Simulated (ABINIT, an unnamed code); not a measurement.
## NaHO (Cmcm): bands and cutoff in G0W0 with ABINIT

What does each rung of G0W0 on NaHO (Cmcm) cost, and what does it buy?

Program: ABINIT 10.8.3. Level of theory: LDA and many-body steps on it, plane waves. Results are calculated unless marked as measured.

**1. Starting point**

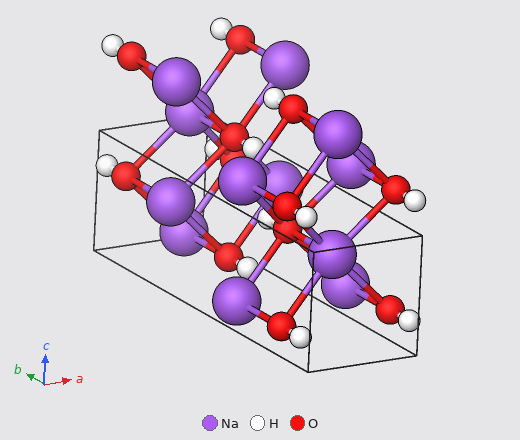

Start, viewed slightly off an axis; sodium purple, hydrogen white, oxygen red. 1×1×2 cells are drawn. This picture shows the conventional cell, with its axes. Some periodic images of atoms are drawn too.

Coordinates:

```cif
data_structure
_symmetry_space_group_name_H-M 'Cmcm'
_symmetry_Int_Tables_number 63
_cell_length_a 3.3686
_cell_length_b 10.9025
_cell_length_c 3.3531
_cell_angle_alpha 90.000
_cell_angle_beta 90.000
_cell_angle_gamma 90.000
_cell_volume 123.15
loop_
_atom_site_label
_atom_site_type_symbol
_atom_site_symmetry_multiplicity
_atom_site_Wyckoff_symbol
_atom_site_fract_x
_atom_site_fract_y
_atom_site_fract_z
_atom_site_occupancy
Na1 Na 4 c 0.50000 0.16069 0.75000 1
H1 H 4 c 0.50000 0.45804 0.75000 1
O1 O 4 c 0.00000 0.13047 0.25000 1
```

The cell and positions are those that the Materials Project relaxed with its own functionals (PBE, PBE+U or r2SCAN), kept fixed.

**2. Empty states on the mesh, 4×4×4 mesh, 207 bands**

This step: ABINIT 10.8.3; DFT, LDA, plane waves, norm-conserving pseudopotentials.

The sums over transitions need many empty states on a uniform mesh; this step solves for them.

run.abi reads:

```
acell 3*1.0 Angstrom
rprim 
  1.684293693600 -5.451258420600 0.000000000000
  1.684293693600 5.451258420600 0.000000000000
  0.000000000000 0.000000000000 3.353144600000
ntypat 3
znucl 11 1 8
natom 6
typat 1 1 2 2 3 3
xred 
  0.339311000000 0.660689000000 0.250000000000
  0.660689000000 0.339311000000 0.750000000000
  0.041956340000 0.958043660000 0.250000000000
  0.958043660000 0.041956340000 0.750000000000
  0.869525650000 0.130474350000 0.750000000000
  0.130474350000 0.869525650000 0.250000000000
pp_dirpath "pseudos"
pseudos "Na.upf, H.upf, O.upf"
ecut 38
ngkpt 4 4 4
nshiftk 1
shiftk 0 0 0
kptopt 1
chksymbreak 0
irdden 1
istwfk *1
nband 207
prtvol 0
optdriver 6
gwr_task "HDIAGO"
paral_kgb 0
occopt 1
indata_prefix "in"
outdata_prefix "out"
tmpdata_prefix "tmp"
```

Run with:

```
OMP_NUM_THREADS=1 mpirun -n 8 abinit run.abi > log
```

The program printed:

```text
.Version 10.8.3 of ABINIT. v10.8.2 released Aug 2026.

 Symmetries : space group Cm c m (# 63); Bravais oC (1-face-center ortho.)
[... echo of the input left out ...]
== DATASET  1 ==================================================================
-   mpi_nproc: 8, omp_nthreads: 1 (-1 if OMP is not activated)

--- !DatasetInfo
iteration_state: {dtset: 1, }
dimensions: {natom: 6, nkpt: 21, mband: 207, nsppol: 1, nspinor: 1, nspden: 1, mpw: 4672, }
cutoff_energies: {ecut:  38.0, pawecutdg:  -1.0, }
[...]
Direct band gap semiconductor
 Fundamental gap:     2.901 (eV)
   VBM:    -0.368 (eV) at k: [ 0.0000E+00,  0.0000E+00,  0.0000E+00]
   CBM:     2.532 (eV) at k: [ 0.0000E+00,  0.0000E+00,  0.0000E+00]
 Direct gap:         2.901 (eV) at k: [ 0.0000E+00,  0.0000E+00,  0.0000E+00]

== END DATASET(S) ==============================================================
================================================================================

 -outvars: echo values of variables after computation  --------
           etotal      0.0000000000E+00
            nband         207
             nkpt          21
          spgroup          63
 [... the other variables as echoed above ...]

 Calculation completed.
```

Wall time 85 s (8 MPI ranks of AMD EPYC 9R45, shared host); peak memory 9.8 GiB.

Numbers from this step:

```yaml
gap: 2.901 eV
k_of_the_valence_top: 0, 0, 0
k_of_the_conduction_bottom: 0, 0, 0
least_direct_gap: 2.901 eV
k_points_computed: 21
lowest_point_of_the_top_converged_band_above_the_valence_top: 111.7697 eV
```

On this mesh the gap is 2.901 eV.

The density comes from a self-consistent run that is not shown.

**3. Screening, 4×4×4 mesh, 38 bands, screening to 76.2 eV**

The RPA dielectric matrix is built and inverted for each q.

This step: RPA screening on LDA, plane waves, norm-conserving pseudopotentials.

run.abi: that of step 2 with these lines changed.

```diff
@@ -24,10 +24,11 @@
 chksymbreak 0
-irdden 1
 istwfk *1
-nband 207
-prtvol 0
-optdriver 6
-gwr_task "HDIAGO"
-paral_kgb 0
 occopt 1
+irdwfk 1
+optdriver 3
+nband 38
+ecuteps 2.8
+inclvkb 2
+awtr 1
+symchi 1
 indata_prefix "in"
@@ -35 +36,2 @@
 tmpdata_prefix "tmp"
+fftgw 31
```

The program printed:

```text
.Version 10.8.3 of ABINIT. v10.8.2 released Aug 2026.

 Symmetries : space group Cm c m (# 63); Bravais oC (1-face-center ortho.)
[... echo of the input left out ...]
== DATASET  1 ==================================================================
-   mpi_nproc: 8, omp_nthreads: 1 (-1 if OMP is not activated)

--- !DatasetInfo
iteration_state: {dtset: 1, }
dimensions: {natom: 6, nkpt: 21, mband: 38, nsppol: 1, nspinor: 1, nspden: 1, mpw: 4672, }
cutoff_energies: {ecut:  38.0, pawecutdg:  -1.0, }
electrons: {nelect:   3.20000000E+01, charge:   0.00000000E+00, occopt:   1.00000000E+00, tsmear:   1.00000000E-02, }

 SCREENING: Calculation of the susceptibility and dielectric matrices

 Based on a program developped by R.W. Godby, V. Olevano, G. Onida, and L. Reining.
 Incorporated in ABINIT by V. Olevano, G.-M. Rignanese, and M. Torrent.
.Using double precision arithmetic ; gwpc =  8

[... cell and pseudopotentials left out ...]
--------------------------------------------------------------------------------

 ==== K-mesh for the wavefunctions ====
 Number of points in the irreducible wedge :    21
[... list of points left out ...]
 Together with  8 symmetry operations and time-reversal symmetry
 yields    64 points in the full Brillouin Zone.

 ==== Q-mesh for the screening function ====
 Number of points in the irreducible wedge :    21
[... list of points left out ...]
 Together with  8 symmetry operations and time-reversal symmetry
 yields    64 points in the full Brillouin Zone.

 setmesh: FFT mesh size selected  =    36x   36x   36
          total number of points  =        46656

 vcoul_init : cutoff-mode = AUXILIARY_FUNCTION
 q-points for optical limit:   1
     1)      0.000010    0.000020    0.000030

- screening: taking advantage of time-reversal symmetry
- Maximum band index for partially occupied states nbvw = 16
- Remaining bands to be divided among processors   nbcw = 22
- Number of bands treated by each node ~2

 Number of electrons calculated from density =   32.0000; Expected =   32.0000
 average of density, n =  0.077012
 r_s =    1.4581
 omega_plasma =   26.7691 [eV]

 calculating chi0 at frequencies [eV] :
  1    0.000000E+00    0.000000E+00
  2    0.000000E+00    2.676911E+01

--------------------------------------------------------------------------------
  q-point number  1        q = ( 0.000000, 0.000000, 0.000000) [r.l.u.]
--------------------------------------------------------------------------------
[... chi0 elements left out ...]
 For q-point:  0.000010 0.000020 0.000030
  dielectric constant =   2.4175
  dielectric constant without local fields =   2.5432

  Average fulfillment of the sum rule on Im[epsilon] for q-point    1 :     22.50  [%]
[... wings left out ...]
  q-point number  2        q = ( 0.250000, 0.000000, 0.000000) [r.l.u.]
--------------------------------------------------------------------------------
[... chi0 elements left out ...]
  Average fulfillment of the sum rule on Im[epsilon] for q-point    2 :     29.84  [%]

 [... 19 further q-points ...]
```

It took 14 s on 8 MPI ranks; peak memory 3.3 GiB.

This step gave:

```
ε∞ with local fields, on this mesh, along the program's q direction : 2.417
the same without local fields                                       : 2.543
plasma frequency                                                    : 26.77 eV
plane waves in the screening matrix                                 : 101
```

Local fields lower ε∞ by 5 %. On a Γ-centred mesh this coarse the value itself is usually too large, while a short band sum pulls it down.

**4. 38 bands, 76.2 eV**

The self-energy is evaluated for the states that the input lists, and the levels follow from it, in one-shot runs by the linearised quasiparticle equation.

This step: G0W0 on LDA, plane waves, norm-conserving pseudopotentials.

run.abi: that of step 3 with these lines changed.

```diff
@@ -27,8 +27,15 @@
 irdwfk 1
-optdriver 3
+optdriver 4
 nband 38
+gwcalctyp 0
+ecutsigx 38
+symsigma 1
+nkptgw 1
+kptgw 
+  0.0000000000 0.0000000000 0.0000000000
+bdgw 
+  15 18
 ecuteps 2.8
-inclvkb 2
-awtr 1
-symchi 1
+irdscr 1
+ppmodel 1
 indata_prefix "in"
```

The program printed:

```text
.Version 10.8.3 of ABINIT. v10.8.2 released Aug 2026.

 Symmetries : space group Cm c m (# 63); Bravais oC (1-face-center ortho.)
[... echo of the input left out ...]
== DATASET  1 ==================================================================
-   mpi_nproc: 8, omp_nthreads: 1 (-1 if OMP is not activated)

--- !DatasetInfo
iteration_state: {dtset: 1, }
dimensions: {natom: 6, nkpt: 21, mband: 38, nsppol: 1, nspinor: 1, nspden: 1, mpw: 4672, }
cutoff_energies: {ecut:  38.0, pawecutdg:  -1.0, }
electrons: {nelect:   3.20000000E+01, charge:   0.00000000E+00, occopt:   1.00000000E+00, tsmear:   1.00000000E-02, }

 SIGMA: Calculation of the GW corrections

 Based on a program developped by R.W. Godby, V. Olevano, G. Onida, and L. Reining.
 Incorporated in ABINIT by V. Olevano, G.-M. Rignanese, and M. Torrent.
.Using double precision arithmetic ; gwpc =  8

[... cell and pseudopotentials left out ...]
--------------------------------------------------------------------------------

 ==== K-mesh for the wavefunctions ====
 Number of points in the irreducible wedge :    21
[... list of points left out ...]
 Together with  8 symmetry operations and time-reversal symmetry
 yields    64 points in the full Brillouin Zone.

 ==== Q-mesh for screening function ====
 Number of points in the irreducible wedge :    21
[... list of points left out ...]
 Together with  8 symmetry operations and time-reversal symmetry
 yields    64 points in the full Brillouin Zone.

 vcoul_init : cutoff-mode = AUXILIARY_FUNCTION
 q-points for optical limit:   1
     1)      0.000010    0.000020    0.000030
 setmesh: FFT mesh size selected  =    36x   36x   36
          total number of points  =        46656

 Number of electrons calculated from density =   32.0000; Expected =   32.0000
 average of density, n =  0.077012
 r_s =    1.4581
 omega_plasma =   26.7691 [eV]

 === KS Band Gaps ===
  >>>> For spin  1
   Minimum direct gap =   2.9007 [eV], located at k-point      :   0.0000  0.0000  0.0000
   Fundamental gap    =   2.9007 [eV], Top of valence bands at :   0.0000  0.0000  0.0000
                                       Bottom of conduction at :   0.0000  0.0000  0.0000
 SIGMA fundamental parameters:
 PLASMON POLE MODEL  1
 number of plane-waves for SigmaX                 4649
 number of plane-waves for SigmaC and W            101
 number of plane-waves for wavefunctions          4649
 number of bands                                    38
 number of independent spin polarizations            1
 number of spinorial components                      1
 number of k-points in IBZ                          21
 number of q-points in IBZ                          21
 number of symmetry operations                       8
 number of k-points in BZ                           64
 number of q-points in BZ                           64
 number of frequencies for dSigma/dE                 9
 frequency step for dSigma/dE [eV]                0.25
 number of omega for Sigma on real axis              0
 max omega for Sigma on real axis  [eV]           0.00
 zcut for avoiding poles [eV]                     0.10

 EPSILON^-1 parameters (SCR file):
 dimension of the eps^-1 matrix on file            101
 dimension of the eps^-1 matrix used               101
 number of plane-waves for wavefunctions          4649
 number of bands                                    38
 number of q-points in IBZ                          21
 number of frequencies                               2
 number of real frequencies                          1
 number of imag frequencies                          1

 matrix elements of self-energy operator (all in [eV])

 Perturbative Calculation

--- !SelfEnergy_ee
iteration_state: {dtset: 1, }
kpoint     : [   0.000,    0.000,    0.000, ]
spin       : 1
KS_gap     :    2.901
QP_gap     :    5.942
Delta_QP_KS:    3.042
data: !SigmaeeData |
     Band     E0 <VxcDFT>   SigX SigC(E0)      Z dSigC/dE  Sig(E)    E-E0       E
       15  -0.572 -18.965 -25.232   4.518   0.790  -0.265 -20.347  -1.382  -1.954
       16  -0.368 -19.236 -25.341   4.522   0.790  -0.266 -20.486  -1.250  -1.619
       17   2.532 -10.210  -5.699  -2.439   0.865  -0.157  -8.419   1.791   4.323
       18   8.191  -9.728  -4.407  -2.687   0.865  -0.156  -7.449   2.279  10.471

== END DATASET(S) ==============================================================
================================================================================

 -outvars: echo values of variables after computation  --------
           etotal      0.0000000000E+00
            nband          38
             nkpt          21
          spgroup          63
 [... the other variables as echoed above ...]

 Calculation completed.
```

Wall time 2.4 s (8 MPI ranks); peak memory 0.2 GiB.

This step gave:

| Property | Result |
| --- | --- |
| G0W0 gap on the points computed | 5.942 eV |
| starting gap on the mesh | 2.901 eV |
| k of the valence top | 0, 0, 0 |
| k of the conduction bottom | 0, 0, 0 |
| Z at the valence top | 0.79 |
| Z at the conduction bottom | 0.865 |
| least direct G0W0 gap on the computed points | 5.942 eV |

The gap on the mesh goes from 2.90 eV to 5.94 eV, a correction of +3.04 eV.

**5. Screening, 4×4×4 mesh, 90 bands, screening to 141.5 eV**

This step: RPA screening on LDA, plane waves, norm-conserving pseudopotentials.

run.abi: that of step 4 with these lines changed.

```diff
@@ -27,15 +27,8 @@
 irdwfk 1
-optdriver 4
-nband 38
-gwcalctyp 0
-ecutsigx 38
-symsigma 1
-nkptgw 1
-kptgw 
-  0.0000000000 0.0000000000 0.0000000000
-bdgw 
-  15 18
-ecuteps 2.8
-irdscr 1
-ppmodel 1
+optdriver 3
+nband 90
+ecuteps 5.2
+inclvkb 2
+awtr 1
+symchi 1
 indata_prefix "in"
```

The program printed:

```text
.Version 10.8.3 of ABINIT. v10.8.2 released Aug 2026.

 Symmetries : space group Cm c m (# 63); Bravais oC (1-face-center ortho.)
[... echo of the input left out ...]
== DATASET  1 ==================================================================
-   mpi_nproc: 8, omp_nthreads: 1 (-1 if OMP is not activated)

--- !DatasetInfo
iteration_state: {dtset: 1, }
dimensions: {natom: 6, nkpt: 21, mband: 90, nsppol: 1, nspinor: 1, nspden: 1, mpw: 4672, }
cutoff_energies: {ecut:  38.0, pawecutdg:  -1.0, }
electrons: {nelect:   3.20000000E+01, charge:   0.00000000E+00, occopt:   1.00000000E+00, tsmear:   1.00000000E-02, }

 SCREENING: Calculation of the susceptibility and dielectric matrices

 Based on a program developped by R.W. Godby, V. Olevano, G. Onida, and L. Reining.
 Incorporated in ABINIT by V. Olevano, G.-M. Rignanese, and M. Torrent.
.Using double precision arithmetic ; gwpc =  8

[... cell and pseudopotentials left out ...]
--------------------------------------------------------------------------------

 ==== K-mesh for the wavefunctions ====
 Number of points in the irreducible wedge :    21
[... list of points left out ...]
 Together with  8 symmetry operations and time-reversal symmetry
 yields    64 points in the full Brillouin Zone.

 ==== Q-mesh for the screening function ====
 Number of points in the irreducible wedge :    21
[... list of points left out ...]
 Together with  8 symmetry operations and time-reversal symmetry
 yields    64 points in the full Brillouin Zone.

 setmesh: FFT mesh size selected  =    36x   36x   36
          total number of points  =        46656

 vcoul_init : cutoff-mode = AUXILIARY_FUNCTION
 q-points for optical limit:   1
     1)      0.000010    0.000020    0.000030

- screening: taking advantage of time-reversal symmetry
- Maximum band index for partially occupied states nbvw = 16
- Remaining bands to be divided among processors   nbcw = 74
- Number of bands treated by each node ~9

 Number of electrons calculated from density =   32.0000; Expected =   32.0000
 average of density, n =  0.077012
 r_s =    1.4581
 omega_plasma =   26.7691 [eV]

 calculating chi0 at frequencies [eV] :
  1    0.000000E+00    0.000000E+00
  2    0.000000E+00    2.676911E+01

--------------------------------------------------------------------------------
  q-point number  1        q = ( 0.000000, 0.000000, 0.000000) [r.l.u.]
--------------------------------------------------------------------------------
[... chi0 elements left out ...]
 For q-point:  0.000010 0.000020 0.000030
  dielectric constant =   2.4495
  dielectric constant without local fields =   2.6193

  Average fulfillment of the sum rule on Im[epsilon] for q-point    1 :     47.31  [%]
[... wings left out ...]
  q-point number  2        q = ( 0.250000, 0.000000, 0.000000) [r.l.u.]
--------------------------------------------------------------------------------
[... chi0 elements left out ...]
  Average fulfillment of the sum rule on Im[epsilon] for q-point    2 :     55.35  [%]

 [... 19 further q-points ...]
```

Elapsed: 44 s, on 8 MPI ranks; peak memory 4.1 GiB.

This step gave:

- ε∞ with local fields, on this mesh, along the program's q direction: 2.450
- the same without local fields: 2.619
- plasma frequency: 26.77 eV
- plane waves in the screening matrix: 243

(Part 1 of 2 ends here.)

[Paths, hosts, dates, memory and timing lines, banners, echoed tables and standing remarks are left out of the program output.]

[Logs are printed without paths, hosts, clocks, repeated set-up lines and the standing remarks that a program may print on its own settings, such as how far it seeks lower states.]

[Runs of the session that timed out or met a known fault of the program may be left out.]

[Hosts, paths, dates, database ids (printed as entryN), source tags and the programs' standing remarks are cut or masked in the printed files.]

[G0W0 gaps are taken among the corrected bands and points alone; a level outside them can change the order at an edge.]

[Where the unnamed code stands beside ABINIT at settings called matched, ABINIT's density can come from a denser mesh and the files from another edition; pairs whose starting gaps differed by over 0.03 eV were left out, so agreement reads better than it is.]
